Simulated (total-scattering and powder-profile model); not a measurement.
# How small crystallites broaden the lines of CsHgBr₃

CsHgBr₃ in the trigonal space group P3₂, with a = 8.048 Å and c = 9.904 Å. The lines were simulated for X-rays of 0.7293 Å with everything equal but the crystallites: large ones, ones of 30 nm and 5 nm, and ones with a microstrain of 0.2 %. The left panel shows the shape that the simulation gives one line, without its neighbours; the right one shows the widths of all lines.

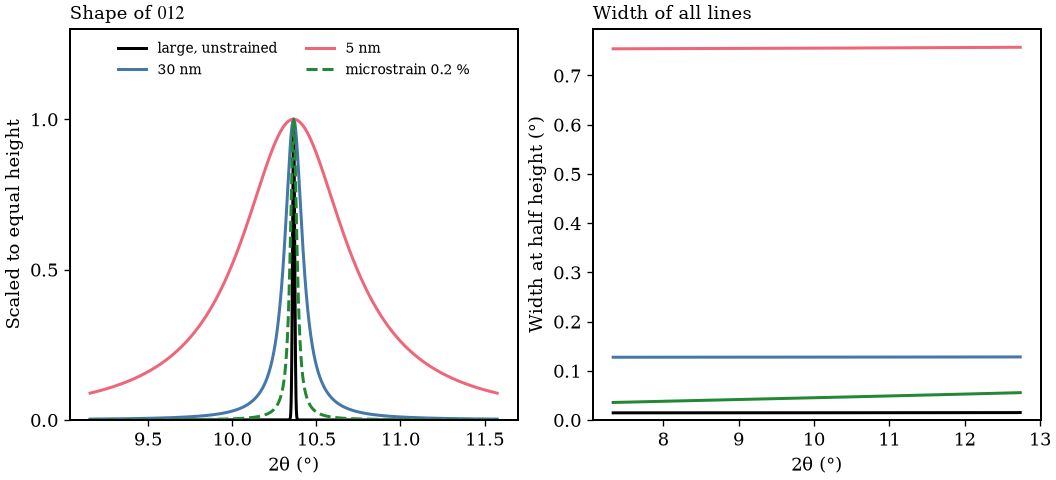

(012) at 10.4° is 0.015° wide for large, unstrained crystallites, which is the instrument's share, and 0.756° for crystallites of 5 nm. Scherrer's formula D = 0.9λ/(β cos θ), with the difference of 0.741° as β, gives 5.1 nm, close to the 5 nm put in. Microstrain, a spread of the lattice constants, broadens lines by 4ε tan θ and so acts most at high angles, while the size broadens them by 1/cos θ, nearly evenly at low angles. That difference tells the two apart.
